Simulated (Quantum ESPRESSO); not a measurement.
# As: 7 runs along one coordinate

System: As (R-3m, 2 atoms in the cell).
Method: Kohn-Sham DFT of a periodic cell, r2SCAN, SG15 PBE 1.2, no spin polarisation (Quantum ESPRESSO 7.5).

The 7 runs differ only in the geometry, by an even scaling of the cell at fixed fractional positions. The structure derives from an entry of the Crystallography Open Database.

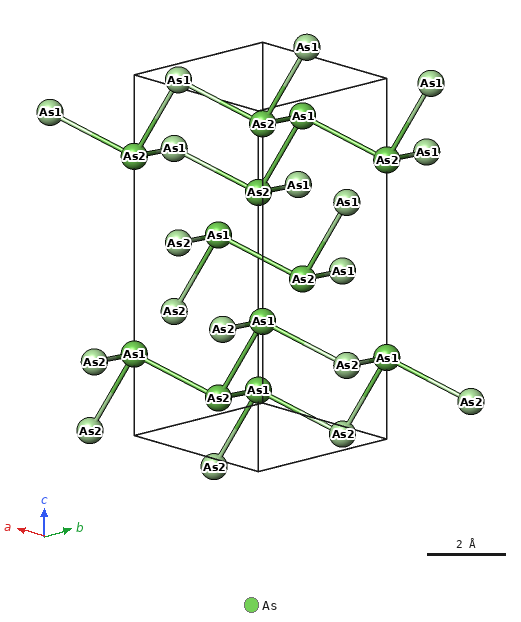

Figure 1. The structure of run 4 (ball-and-stick view of the cell 3 times as large as that of the calculation, set on its symmetry axes, seen at an oblique angle; neighbours outside the cell are drawn fainter; atoms are numbered from 1 in the order of the input).

**Input of run 4**
```
&CONTROL
  calculation = 'scf'
  prefix = 'pwscf'
  outdir = './tmp'
  pseudo_dir = './pseudo'
  tprnfor = .true.
  tstress = .true.
  disk_io = 'nowf'
/
&SYSTEM
  ibrav = 0
  nat = 2
  ntyp = 1
  ecutwfc = 70
  nbnd = 10
  input_dft = 'r2scan'
  occupations = 'smearing'
  smearing = 'fd'
  degauss = 0.00367493
  nosym = .true.
  nr1 = 48
  nr2 = 48
  nr3 = 48
/
&ELECTRONS
  conv_thr = 1d-08
  electron_maxstep = 120
  mixing_beta = 0.5
/
ATOMIC_SPECIES
As    74.9216 As_ONCV_PBE-1.2.upf
CELL_PARAMETERS angstrom
   1.8807968987    1.0858785957    3.5140619945
  -1.8807968987    1.0858785957    3.5140619945
   0.0000000000   -2.1717571915    3.5140619945
ATOMIC_POSITIONS crystal
As     0.2260000000    0.2260000000    0.2260000000
As     0.7740000000    0.7740000000    0.7740000000
K_POINTS automatic
7 7 7 0 0 0
```

Command:
```bash
OMP_NUM_THREADS=1 mpirun -n 2 pw.x -nk 2 -in pw.in > pw.out
```

Run 5 differs from it as follows:
```diff
-   1.8807968987    1.0858785957    3.5140619945
-  -1.8807968987    1.0858785957    3.5140619945
-   0.0000000000   -2.1717571915    3.5140619945
+   1.8932528703    1.0930700543    3.5373346065
+  -1.8932528703    1.0930700543    3.5373346065
+   0.0000000000   -2.1861401086    3.5373346065
```

**Results, with one run withheld**

| run | volume per atom (Å³) | free energy per atom, from the lowest run given (meV) | pressure (GPa) | gap on the mesh (eV) |
| --- | --- | --- | --- | --- |
| 1 | 20.239 | 62.61 | 9.66 | 0.02 |
| 2 | 20.669 | 39.71 | 7.42 | 0.01 |
| 3 | 21.100 | 22.52 | 5.40 | 0.00 |
| 4 | 21.530 | 10.50 | 3.57 | 0.00 |
| 5 | 21.961 | ? | ? | ? |
| 6 | 22.392 | 0.00 | 0.43 | 0.00 |
| 7 | 22.822 | 0.67 | −0.91 | 0.00 |

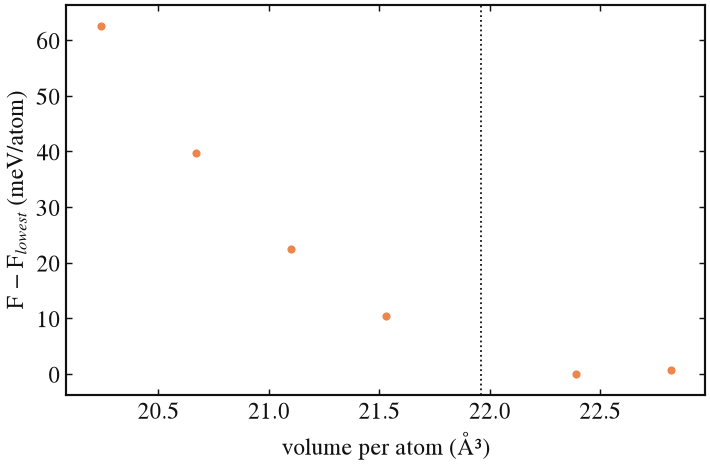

Figure 2. Free energy per atom of the runs given; the dotted line marks run 5.

What should run 5 give?

A cubic polynomial in V^(−2/3) (the Birch–Murnaghan form), fitted to the 6 runs given, misses them by at most 0.01 meV per atom. With x = V^(−2/3) − 0.12963 Å⁻², it reads F = 12.963 + 6191.2 x + 7.3252e+05 x² + 8.043e+05 x³ (meV per atom). At run 5 it gives 3.14 meV per atom, and the run itself gives 3.14. The slope of the fit gives a pressure −dF/dV of 1.93 GPa there, and the run prints 1.92 GPa. The fit has its minimum at 22.526 Å³ per atom, where V d²F/dV² gives 71.8 GPa. Cell shape and fractional positions are held, so this is the stiffness under even scaling; the relaxed bulk modulus wasn't computed.

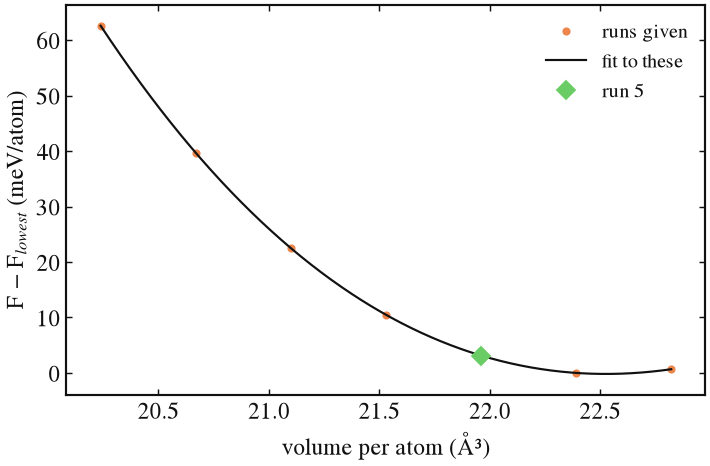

Figure 3. The fit and the withheld run.

**Some lines of the output (run 5)**
```
[...]
     unit-cell volume          =     296.4016 (a.u.)^3
     number of k points=   172  Fermi-Dirac smearing, width (Ry)=  0.0037
     total energy              =     -25.35595853 Ry
     total energy              =     -25.36692533 Ry
     total energy              =     -25.36771396 Ry
     total energy              =     -25.36773978 Ry
     total energy              =     -25.36774152 Ry
     the Fermi energy is     7.3638 ev
!    total energy              =     -25.36774159 Ry
     The total energy is F=E-TS. E is the sum of the following terms:
     Computing stress (Cartesian axis) and pressure
          total   stress  (Ry/bohr**3)                   (kbar)     P=       19.24
```

Notes: Further notes kept with the run: potentials made for another functional. Points of doubt noted for this run: coarse mesh; potentials made for another functional.

Time and hardware: 7 timed runs behind this (r2SCAN single point; inputs of 2 atoms) took 2.8 to 3.2 min of wall time each (median 2.9 min), on 2 MPI ranks of Arm Neoverse V1. The hosts were shared with other jobs.
